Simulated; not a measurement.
# NaH: band edges, effective masses and transport

Aim: where do the bands of NaH have their extrema, how heavy are electrons and holes, and what Seebeck coefficient follows?

Program: an electronic-structure code. Level of theory: DFT PBEsol, scalar-relativistic, plane waves, norm-conserving pseudopotentials. Results are calculated unless marked as measured.

### 1. Set-up

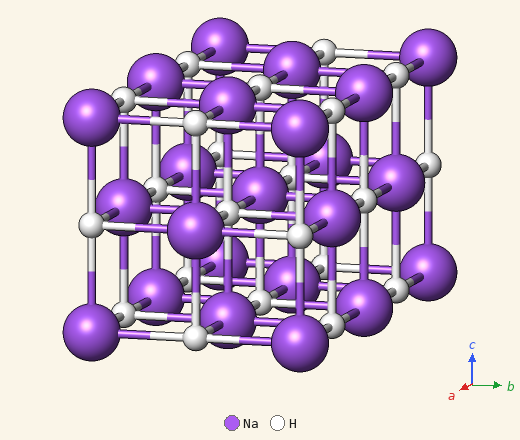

The starting structure, seen slightly off an axis (sodium purple, hydrogen white). 2×1×1 cells are drawn. This picture shows the conventional cell, with its axes. Some periodic images of atoms are drawn too.

### 2. A first look on a coarse mesh

A coarse mesh with broad smearing shows cheaply whether there is a gap and how far the cell is from rest. The later settings follow from it.

Input file input.yaml:

```yaml
crystal:
  lattice:
    - [0.0, 2.44, 2.44]
    - [2.44, 0.0, 2.44]
    - [2.44, 2.44, 0.0]
  atoms:
    - { symbol: Na, position: [0.0, 0.0, 0.0] }
    - { symbol: H, position: [0.5, 0.5, 0.5] }
kpoints:
  mp_grid: { grid: [6, 6, 6] }
hamiltonian:
  xc: pbesol
  pseudopotentials: { kind: nc }
scf:
  occupations: { method: gaussian, width: 0.1 }
output:
  forces: true
  stress: true
  eigenvalues: true
```

Run with:

```sh
dft run input.yaml --threads 4 --pin off --max-ram 9216MiB --backend cpu --events-out ev --progress --plain --runs-dir out
```

Numbers of over 12 decimals in the logs are rounded to 6 here.

The log of the run:

```text
Engine: dft, x86_64-unknown-linux-gnu
Pseudopotentials: kind: nc
Pseudopotential: Na, nc, valence charge 9, recommended cutoff 1197.300995 eV (normal), Na.nc.paw (PseudoDojo's, or run here from an input of PseudoDojo's)
Pseudopotential: H, nc, valence charge 1, recommended cutoff 979.609905 eV (normal), H.nc.paw (PseudoDojo's, or run here from an input of PseudoDojo's)
Functional definition: PBEsol
  exchange = pbesol_x
  correlation = pbesol_c
Crystal: 2 atoms, lattice volume = 29.054 Å³
Basis set: ecut = 1197.300995 eV, 2733 PW (Γ), exchange–correlation on 80×80×80 points (8 copies of the dense FFT grid, shifted against one another)
Bands: 9, of which v1, the nominal top of the filled ones, is band 5 counted from 1 (4 counted from 0)
Symmetry: 48 space group operations
Space group: Fm-3m (ITA 225), of the structure as read, at distance tolerance 3.1e-5 Å
k-points: 16 of 216
Non-local potential: Na, projectors of the file, l = 0: 2, l = 1: 2
Non-local potential: H, projectors of the file, l = 0: 2, l = 1: 1
Initial density: superposition of atomic densities (chi_scale 0.1, normalization cell, long waves kept (reshape's long-wave potential 0.00 eV rms))
Initial wavefunctions: pseudopotential atomic-orbital guess
Functional: x = pbesol(κ = 0.804, μ = 0.123457), c = pbesol(β = 0.046)
SCF iter   1: F=—  HF=-1258.015013 eV  |F-HF|=—  |Δ(HF+E_count)|=         —  Δρ=4.77e-2  dr2=7.84e-1  ethr=3.10e-3  ⟨swp⟩=5.6  Hψ=964  notcnv=0
preconditioner: auto → none  [insulator: Δε(μ)=4.488 eV  Ē_g=11.431 eV  σ=0.100 eV  W_gap=1.00  n_scr=8 (ndim 8)  ℏωp=9.7 eV  f_vac=0.000  D(μ)=0.00/eV (n_scr^D=0)  ε∞_Penn≈1.7]
SCF iter   2: F=—  HF=-1257.756007 eV  |F-HF|=—  |Δ(HF+E_count)|=   2.59e-1  Δρ=1.06e-2  dr2=4.62e-2  ethr=3.10e-3  ⟨swp⟩=2.3  Hψ=341  notcnv=0
SCF iter   3: F=—  HF=-1257.746705 eV  |F-HF|=—  |Δ(HF+E_count)|=   9.30e-3  Δρ=2.38e-3  dr2=8.66e-4  ethr=4.62e-4  ⟨swp⟩=2.2  Hψ=222  notcnv=0
SCF iter   4: F=—  HF=-1257.747505 eV  |F-HF|=—  |Δ(HF+E_count)|=   8.00e-4  Δρ=4.11e-4  dr2=2.14e-5  ethr=8.66e-6  ⟨swp⟩=2.0  Hψ=160  notcnv=0
SCF iter   5: F=—  HF=-1257.747331 eV  |F-HF|=—  |Δ(HF+E_count)|=   1.74e-4  Δρ=3.83e-5  dr2=1.22e-7  ethr=2.14e-7  ⟨swp⟩=2.1  Hψ=164  notcnv=0
SCF iter   6: F=-1257.747331 eV  HF=-1257.747331 eV  |F-HF|=6.03e-10  |Δ(HF+E_count)|=   7.50e-8  Δρ=3.41e-6  dr2=1.36e-9  ethr=1.00e-9  ⟨swp⟩=6.1  Hψ=750  notcnv=0
SCF 1 converged in 6 iterations: F = -1257.747331 eV  dr2 = 1.36e-9
SCF converged after 6 iterations
Free energy (F): -1257.747331 eV
Harris-Foulkes:  -1257.747331 eV  (|F-HF|=6.03e-10)
Internal energy: -1257.747331 eV  (E = F + TS)
E sigma→0 (E₀):  -1257.747331 eV
Fermi energy:    2.361647 eV
--- Per-component energies (eV) ---
  E_band       = -229.001436
  E_kinetic    = 770.884314
  E_local      = -1350.096829  (includes V_loc(G=0)·N_el)
  E_nonlocal   = -405.932833
  E_hartree    = 504.140081
  E_xc         = -193.122836
  E_vxc        = -252.135610  (∫ρ·V_xc dr)
  E_ewald      = -583.619228
  E_smearing   = -0.000000  (= −TS)
  E_closure    = -0.000000  (closes the sum)
  Σ components = -1257.747331   (vs F -1257.747331, Δ=0.00e0)
--- Forces (eV/Å), atoms counted from 1 ---
  atom   1  Na    -0.00000000     0.00000000    -0.00000000
  atom   2  H      0.00000000    -0.00000000    -0.00000000
  max |Σ_I F_I| component: 1.28e-30 eV/Å
--- Stress (GPa, compression-positive) ---
       -1.167486       0.000000       0.000000
        0.000000      -1.167486       0.000000
       -0.000000      -0.000000      -1.167486
  P = ⅓ Tr σ = -1.1675 GPa (-11.675 kbar)
--- Band table (eV; the first three rows and the last of 16) ---
  k-point 0: bands = ["-49.4255", "-21.4872", "-21.4872", "-21.4872", "-3.0115", "10.7799", "15.8414", "15.8414", "15.8414"]
  k-point 1: bands = ["-49.4240", "-21.5091", "-21.4898", "-21.4898", "-2.5467", "9.2375", "12.5940", "14.7477", "14.7477"]
  k-point 2: bands = ["-49.4210", "-21.5522", "-21.4951", "-21.4951", "-1.2982", "5.9740", "11.3493", "13.9470", "13.9470"]
  k-point 15: bands = ["-49.4175", "-21.5525", "-21.5286", "-21.5180", "0.5749", "5.5848", "7.4396", "9.0236", "15.1765"]
```

Run time: 2.7 s. Hardware: 4 threads of AMD EPYC (Zen 3), shared host; peak memory 0.28 GiB.

In the SCF lines HF is the Harris–Foulkes energy and dr2 the Hartree energy of the density residual, in eV; the loop may stop once dr2 is under the threshold and the program's other checks hold. Hψ counts applications of the Hamiltonian.

A gap read on the k-mesh alone can miss the band edges.

This step gave:

- free energy: -1257.7473 eV
- pressure: -1.167 GPa
- energy per atom: -628.8737 eV
- volume per atom: 14.53 Å³/atom
- VBM k: 0.1667, -0.5, -0.3333
- CBM k: 0, 0, -0.5
- gap on the ground-state mesh: 3.570 eV
- direct gap on the ground-state mesh: 4.410 eV

The cell starts stretched (-1.2 GPa), and the mesh shows a gap of 3.57 eV.

### 3. Relaxation

Band edges move by tens of meV for each per cent of volume, so cell and ions are relaxed before anything is read from the bands.

input.yaml, the sections that differ from step 2:

```yaml
kpoints:
  mp_grid: { grid: [8, 8, 8] }
scf:
  occupations: { method: gaussian, width: 0.02 }
relax:
  adjacent_minimum: "off"
  f_tol: 0.005
  max_steps: 80
  cell: { stress_tol: 0.05 }
# crystal, hamiltonian, output: as in step 2
```

The log of the run:

```text
[...]
Crystal: 2 atoms, lattice volume = 29.054 Å³
Basis set: ecut = 1197.300995 eV, 2733 PW (Γ), exchange–correlation on 80×80×80 points (8 copies of the dense FFT grid, shifted against one another)
Bands: 9, of which v1, the nominal top of the filled ones, is band 5 counted from 1 (4 counted from 0)
Symmetry: 48 space group operations
[...]
k-points: 29 of 512
[...]
SCF iter   1: F=—  HF=-1258.014986 eV  |F-HF|=—  |Δ(HF+E_count)|=         —  Δρ=4.77e-2  dr2=7.84e-1  ethr=3.10e-3  ⟨swp⟩=4.9  Hψ=1813  notcnv=0
[...]
SCF iter   6: F=-1257.747313 eV  HF=-1257.747313 eV  |F-HF|=4.39e-10  |Δ(HF+E_count)|=   8.29e-8  Δρ=3.04e-6  dr2=1.20e-9  ethr=1.00e-9  ⟨swp⟩=5.6  Hψ=1299  notcnv=0
SCF 1 converged in 6 iterations: F = -1257.747313 eV  dr2 = 1.20e-9
relax step   1: F+E_penalty+E_count = -1257.74731318 eV  Δ(F+E_penalty+E_count) = +0.000e0 eV  max|allowed force component| = 8.464e-31 eV/Å  Δτ_max = 0.0000 Å  P = -1.167 GPa  Ω = 29.054 Å³  (6 SCF iters, dr2 threshold 1.00e-7 eV, accepted)
Crystal: 2 atoms, lattice volume = 27.792 Å³
Basis set: ecut = 1197.300995 eV, 2685 PW (Γ), exchange–correlation on 80×80×80 points (8 copies of the dense FFT grid, shifted against one another)
[...]
iter 1 solved again at ethr=1.98e-5 eV; its pass at ethr=3.10e-3 eV (dr2=1.98e-3 eV) is discarded
[...]
SCF iter   4: F=-1257.752960 eV  HF=-1257.752960 eV  |F-HF|=1.49e-8  |Δ(HF+E_count)|=   1.17e-6  Δρ=1.38e-5  dr2=2.05e-8  ethr=2.00e-9  ⟨swp⟩=6.9  Hψ=1427  notcnv=0
SCF 2 converged in 4 iterations: F = -1257.752960 eV  dr2 = 2.05e-8
relax step   2: F+E_penalty+E_count = -1257.75295988 eV  Δ(F+E_penalty+E_count) = -5.647e-3 eV  max|allowed force component| = 1.931e-31 eV/Å  Δτ_max = 0.0000 Å  P = -0.227 GPa  Ω = 27.792 Å³  energy of the carried Pulay correction = +2.524e-5 eV  (4 SCF iters, dr2 threshold 2.00e-7 eV, accepted)
Crystal: 2 atoms, lattice volume = 27.503 Å³
Basis set: ecut = 1197.300995 eV, 2637 PW (Γ), exchange–correlation on 80×80×80 points (8 copies of the dense FFT grid, shifted against one another)
[...]
SCF iter   3: F=-1257.753156 eV  HF=-1257.753156 eV  |F-HF|=7.20e-8  |Δ(HF+E_count)|=   1.89e-6  Δρ=2.82e-5  dr2=1.05e-7  ethr=1.29e-9  ⟨swp⟩=4.6  Hψ=1263  notcnv=0
SCF 3 converged in 3 iterations: F = -1257.753156 eV  dr2 = 1.05e-7
relax step   3: F+E_penalty+E_count = -1257.75315596 eV  Δ(F+E_penalty+E_count) = -1.961e-4 eV  max|allowed force component| = 5.423e-31 eV/Å  Δτ_max = 0.0000 Å  P = +0.018 GPa  Ω = 27.503 Å³  energy of the carried Pulay correction = +3.117e-5 eV  (3 SCF iters, dr2 threshold 1.29e-7 eV, accepted)
[...]
SCF iter   5: F=-1257.753109 eV  HF=-1257.753109 eV  |F-HF|=2.27e-13  |Δ(HF+E_count)|=  5.46e-12  Δρ=1.39e-7  dr2=6.01e-13  ethr=1.00e-12  ⟨swp⟩=5.0  Hψ=897  notcnv=0
SCF 4 converged in 5 iterations: F = -1257.753109 eV  dr2 = 6.01e-13
relax step   4: F+E_penalty+E_count = -1257.75310885 eV  Δ(F+E_penalty+E_count) = +4.711e-5 eV  max|allowed force component| = 4.026e-31 eV/Å  Δτ_max = 0.0000 Å  P = +0.023 GPa  Ω = 27.503 Å³  stress off target by 2.25e-2 GPa  SCF on the basis re-selected at this cell (its energy is not comparable with the rows above)  (5 SCF iters)
basis re-selected at this cell: Δ(F+E_penalty+E_count) = +4.711e-5 eV, ΔP = +0.004 GPa vs the last step (what re-selecting the basis moved, of the pressure what is left beyond the Pulay correction that the steps carried, after the strain that the cell walked since its last selection, with what the two solves' SCF thresholds leave and, on support functions, any second-order correction that the steps lacked; it is no m [...]
SCF converged after 5 iterations
Free energy (F): -1257.753109 eV
[...]
Internal energy: -1257.753109 eV  (E = F + TS)
E sigma→0 (E₀):  -1257.753109 eV
Fermi energy:    2.699441 eV
[...]
--- Stress (GPa, compression-positive) ---
        0.022505       0.000000       0.000000
        0.000000       0.022505       0.000000
        0.000000       0.000000       0.022505
  P = ⅓ Tr σ = 0.0225 GPa (0.225 kbar)
--- Band table (eV; the first three rows and the last of 29) ---
[...]
--- Relaxed structure (3 steps of the walk, 3 accepted, 1 SCFs on fresh bases) ---
  F+E_penalty+E_count = -1257.75310885 eV   max|allowed force component| = 4.026e-31 eV/Å   (the final SCF, on the basis selected at the relaxed cell)
  cell:  # Å, volume = 27.5035 Å³
    - [0, 2.395810, 2.395810]
    - [2.395810, 0, 2.395810]
    - [2.395810, 2.395810, 0]
  atoms:
    - { symbol: Na, position: [0, 0, 0] }
    - { symbol: H, position: [0.5, 0.5, 0.5] }
```

Wall time 11 s (4 threads); peak memory 0.34 GiB.

The steps of the relaxation:

| step | energy less that of the first step (eV) | largest force component (eV/Å) | pressure (GPa) | volume (Å³) |
| --- | --- | --- | --- | --- |
| 1 | 0.0000 | 0.0000 | -1.17 | 29.05 |
| 2 | -0.0056 | 0.0000 | -0.23 | 27.79 |
| 3 | -0.0058 | 0.0000 | 0.02 | 27.50 |
| 4* | -0.0058 | 0.0000 | 0.02 | 27.50 |

Relaxation steps marked * repeat the geometry before them on a plane-wave basis chosen anew for their cell, so energy and pressure can jump there.

Forces are held to the 48 operations that the run works with; a distortion that breaks them can't arise in this run.

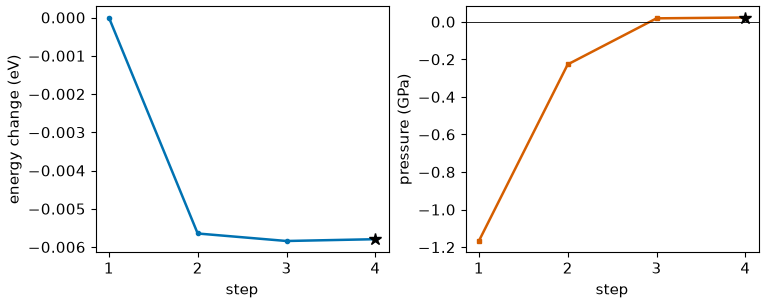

Energy and pressure along the relaxation. Stars mark steps on a basis chosen anew.

| conventional cell, symmetrised | before | after | change |
| --- | --- | --- | --- |
| a (Å) | 4.880 | 4.792 | -1.8 % |
| b (Å) | 4.880 | 4.792 | -1.8 % |
| c (Å) | 4.880 | 4.792 | -1.8 % |
| volume (Å³/atom) | 14.53 | 13.75 | -5.3 % |

Final coordinates:

```
Na H
1.0
     0.00000    2.39581    2.39581
     2.39581    0.00000    2.39581
     2.39581    2.39581    0.00000
Na H
1 1
Direct
  0.00000 0.00000 0.00000
  0.50000 0.50000 0.50000
```

This step gave:

| Property | Result |
| --- | --- |
| free energy | -1257.7531 eV |
| pressure | 0.02250 GPa |
| energy per atom | -628.8766 eV |
| volume per atom | 13.75 Å³/atom |
| VBM k | 0.25, -0.5, -0.25 |
| gap on the ground-state mesh | 3.609 eV |
| direct gap on the ground-state mesh | 4.524 eV |

The relaxation ends with a pressure of 0.02 GPa.

### 4. Tighter thresholds

The runs that follow take small differences, which need a base closer to rest than an ordinary relaxation gives.

input.yaml, the sections that differ from step 3:

```yaml
crystal:
  lattice:
    - [0.0, 2.3958103795, 2.3958103795]
    - [2.3958103795, 0.0, 2.3958103795]
    - [2.3958103795, 2.3958103795, 0.0]
  atoms:
    - { symbol: Na, position: [0.0, 0.0, 0.0] }
    - { symbol: H, position: [0.5, 0.5, 0.5] }
scf:
  occupations: { method: fixed }
relax:
  adjacent_minimum: "off"
  f_tol: 0.001
  max_steps: 60
  cell: { stress_tol: 0.01 }
# kpoints, hamiltonian, output: as in step 3
```

The log of the run:

```text
[...]
Crystal: 2 atoms, lattice volume = 27.503 Å³
Basis set: ecut = 1197.300995 eV, 2637 PW (Γ), exchange–correlation on 80×80×80 points (8 copies of the dense FFT grid, shifted against one another)
Bands: 9, of which v1, the nominal top of the filled ones, is band 5 counted from 1 (4 counted from 0)
Symmetry: 48 space group operations
[...]
k-points: 29 of 512
[...]
0.000000       0.000000       0.002702
  P = ⅓ Tr σ = 0.0027 GPa (0.027 kbar)
--- Band table (eV; the first three rows and the last of 29) ---
[...]
--- Relaxed structure (2 steps of the walk, 2 accepted, 1 SCFs on fresh bases) ---
[...]
cell:  # Å, volume = 27.5261 Å³
    - [0, 2.396466, 2.396466]
    - [2.396466, 0, 2.396466]
    - [2.396466, 2.396466, 0]
  atoms:
    - { symbol: Na, position: [0, 0, 0] }
    - { symbol: H, position: [0.5, 0.5, 0.5] }
[key lines of the parts left out:]
SCF converged after 5 iterations
Free energy (F): -1257.753111 eV
Fermi energy:    0.890435 eV
```

Wall time 8.6 s (4 threads); peak memory 0.33 GiB.

Little changed from the start: no atom moved by 0.005 Å and no cell edge by 0.1 %.

Numbers from this step:

* pressure: 0.002702 GPa
* volume per atom: 13.76 Å³/atom
* gap on the ground-state mesh: 3.608 eV
* direct gap on the ground-state mesh: 4.522 eV

### 5. Band mesh and path

Transport needs the bands over the whole zone. They are solved at fixed density on 18×18×18 points, with empty bands.

Input file input.yaml:

```yaml
crystal:
  lattice:
    - [0.0, 2.3964664986, 2.3964664986]
    - [2.3964664986, 0.0, 2.3964664986]
    - [2.3964664986, 2.3964664986, 0.0]
  atoms:
    - { symbol: Na, position: [0.0, 0.0, 0.0] }
    - { symbol: H, position: [0.5, 0.5, 0.5] }
kpoints:
  mp_grid: { grid: [8, 8, 8] }
  band_path:
    path:
      - [[0.0, 0.0, 0.0], [0.5, 0.0, 0.5], [0.625, 0.25, 0.625]]
      - [[0.375, 0.375, 0.75], [0.0, 0.0, 0.0], [0.5, 0.5, 0.5], [0.5, 0.25, 0.75], [0.5, 0.0, 0.5]]
    npoints: 8
hamiltonian:
  xc: pbesol
  pseudopotentials: { kind: nc }
scf:
  occupations: { method: gaussian, width: 0.01 }
  n_extra_bands: 8
output:
  eigenvalues: true
  boltztrap: { nscf_kmesh: [18, 18, 18] }
checkpoint:
  read: start.run
  write: ck
  compress: false
  write_wavefunctions: false
  write_every: 100000
```

The log of the run:

```text
Warning: checkpoint.read: basis.xc_grid differs: saved 2, current 1 (points along each axis for each point of the dense box; where the key is left out runs that use forces, runs that use the stress, dielectric runs by a finite field, finite-displacement phonons, runs of phonons.displacement_patterns under a GGA or a meta-GGA, phonons by method: dfpt, dielectric runs by the response, runs on support functions, runs on [...]
[...]
Crystal: 2 atoms, lattice volume = 27.526 Å³
Basis set: ecut = 1197.300995 eV, 2637 PW (Γ)
Bands: 13, of which v1, the nominal top of the filled ones, is band 5 counted from 1 (4 counted from 0)
Symmetry: 48 space group operations
[...]
k-points: 29 of 512
[...]
SCF iter   2: F=-1257.753285 eV  HF=-1257.753285 eV  |F-HF|=1.23e-11  |Δ(HF+E_count)|=   3.42e-8  Δρ=1.69e-6  dr2=3.73e-11  ethr=3.03e-12  ⟨swp⟩=3.7  Hψ=1052  notcnv=0
SCF 1 converged in 2 iterations: F = -1257.753285 eV  dr2 = 3.73e-11
NSCF: frozen V_eff on 50 k-points
[...]
SCF converged after 2 iterations
Free energy (F): -1257.753285 eV
[...]
Internal energy: -1257.753285 eV  (E = F + TS)
E sigma→0 (E₀):  -1257.753285 eV
Fermi energy:    2.694548 eV
[...]
--- Band table (eV; the first three rows and the last of 29) ---
  k-point 0: bands = [... 1 lower, -21.1272, -21.1272, -21.1272, -2.8956, 11.5236, 16.5122, 16.5122, 16.5122, ... 4 higher]
  k-point 1: bands = [... 1 lower, -21.1427, -21.1290, -21.1290, -2.6198, 10.5766, 13.8660, 15.7187, 15.7187, ... 4 higher]
  k-point 2: bands = [... 1 lower, -21.1797, -21.1334, -21.1334, -1.8343, 8.1195, 12.4269, 14.9253, 14.9253, ... 4 higher]
  k-point 28: bands = [... 1 lower, -21.1911, -21.1911, -21.1646, 0.8904, 6.7584, 6.7584, 9.2707, 17.4399, ... 4 higher]
```

Wall time 11 s (4 threads); peak memory 0.41 GiB.

Numbers from this step:

- free energy: -1257.7533 eV

Electronic bands along the path, in eV, zero at the Fermi level of the run; v1 is the highest filled band, c1 the lowest empty one:

| point | v1 | c1 | c2 | c3 |
| --- | --- | --- | --- | --- |
| Γ | -5.59 | 8.83 | 13.82 | 13.82 |
| X | -1.99 | 2.65 | 8.08 | 8.84 |
| U | -1.93 | 3.35 | 4.44 | 9.45 |
| jump to K | -1.93 | 3.35 | 4.44 | 9.45 |
| Γ | -5.59 | 8.83 | 13.82 | 13.82 |
| L | -2.72 | 1.80 | 8.99 | 11.60 |
| W | -1.80 | 4.06 | 4.06 | 6.58 |
| X | -1.99 | 2.65 | 8.08 | 8.84 |

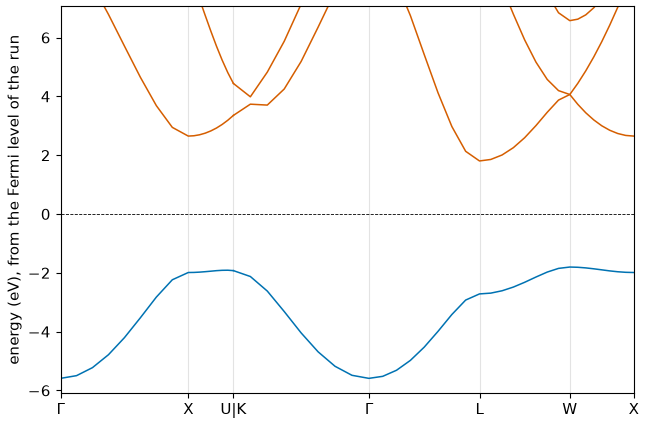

Electronic bands along the path; lines of filled and empty bands in two colours.

The path shows an indirect gap of 3.61 eV (valence top at W, conduction bottom at L). The least direct gap is 4.52 eV.

### 6. Locating the extrema

An extremum need not lie on a mesh point. Small steps around each candidate give slope and curvature, and a Newton step moves towards the true extremum.

input.yaml, the sections that differ from step 5:

```yaml
kpoints:
  mp_grid: { grid: [8, 8, 8] }
output:
  eigenvalues: true
  eigenstates:
    kpoints:
      - [0.222222222, -0.5, -0.277777778]
      - [0.222222222, -0.475943739, -0.253721517]
      - [0.246278483, -0.5, -0.253721517]
      - [0.246278483, -0.475943739, -0.277777778]
      - [0.239232568, -0.482989655, -0.243757087]
      - [0.205211877, -0.482989655, -0.277777778]
      - [0.239232568, -0.465979309, -0.260767432]
      - [0.205211877, -0.5, -0.260767432]
      - [0.256242913, -0.482989655, -0.260767432]
      - [0.222222222, -0.517010345, -0.260767432]
      - [0.222222222, -0.524056261, -0.301834039]
      - [0.198165961, -0.5, -0.301834039]
      - [0.198165961, -0.524056261, -0.277777778]
      - [0.205211877, -0.517010345, -0.311798469]
      - [0.239232568, -0.517010345, -0.277777778]
      - [0.205211877, -0.534020691, -0.294788123]
      - [0.239232568, -0.5, -0.294788123]
      - [0.188201531, -0.517010345, -0.294788123]
      - [0.222222222, -0.482989655, -0.294788123]
# crystal, hamiltonian, scf, checkpoint: as in step 5
```

The log of the run:

```text
[...]
Crystal: 2 atoms, lattice volume = 27.526 Å³
Basis set: ecut = 1197.300995 eV, 2637 PW (Γ)
Bands: 13, of which v1, the nominal top of the filled ones, is band 5 counted from 1 (4 counted from 0)
Symmetry: 48 space group operations
[...]
k-points: 29 of 512
[...]
SCF iter   2: F=-1257.753285 eV  HF=-1257.753285 eV  |F-HF|=1.23e-11  |Δ(HF+E_count)|=   3.42e-8  Δρ=1.69e-6  dr2=3.73e-11  ethr=3.03e-12  ⟨swp⟩=3.7  Hψ=1052  notcnv=0
SCF 1 converged in 2 iterations: F = -1257.753285 eV  dr2 = 3.73e-11
[...]
SCF converged after 2 iterations
Free energy (F): -1257.753285 eV
[...]
Internal energy: -1257.753285 eV  (E = F + TS)
E sigma→0 (E₀):  -1257.753285 eV
Fermi energy:    2.694548 eV
[...]
--- Band table (eV; the first three rows and the last of 29) ---
  k-point 0: bands = [... 1 lower, -21.1272, -21.1272, -21.1272, -2.8956, 11.5236, 16.5122, 16.5122, 16.5122, ... 4 higher]
  k-point 1: bands = [... 1 lower, -21.1427, -21.1290, -21.1290, -2.6198, 10.5766, 13.8660, 15.7187, 15.7187, ... 4 higher]
  k-point 2: bands = [... 1 lower, -21.1797, -21.1334, -21.1334, -1.8343, 8.1195, 12.4269, 14.9253, 14.9253, ... 4 higher]
  k-point 28: bands = [... 1 lower, -21.1911, -21.1911, -21.1646, 0.8904, 6.7584, 6.7584, 9.2707, 17.4399, ... 4 higher]
```

The job ended after 3.9 s (4 threads; peak memory 0.31 GiB; 6.3 s of CPU time).

(Continued in part 2 of 2.)

[Launcher and loader lines and one remark on files are left out of these logs.]

[Logs are printed without paths, hosts, clocks, repeated set-up lines and the standing remarks that a program may print on its own settings, such as how far it seeks lower states.]

[Hosts, paths, dates, database ids (printed as entryN), source tags and the programs' standing remarks are cut or masked in the printed files.]
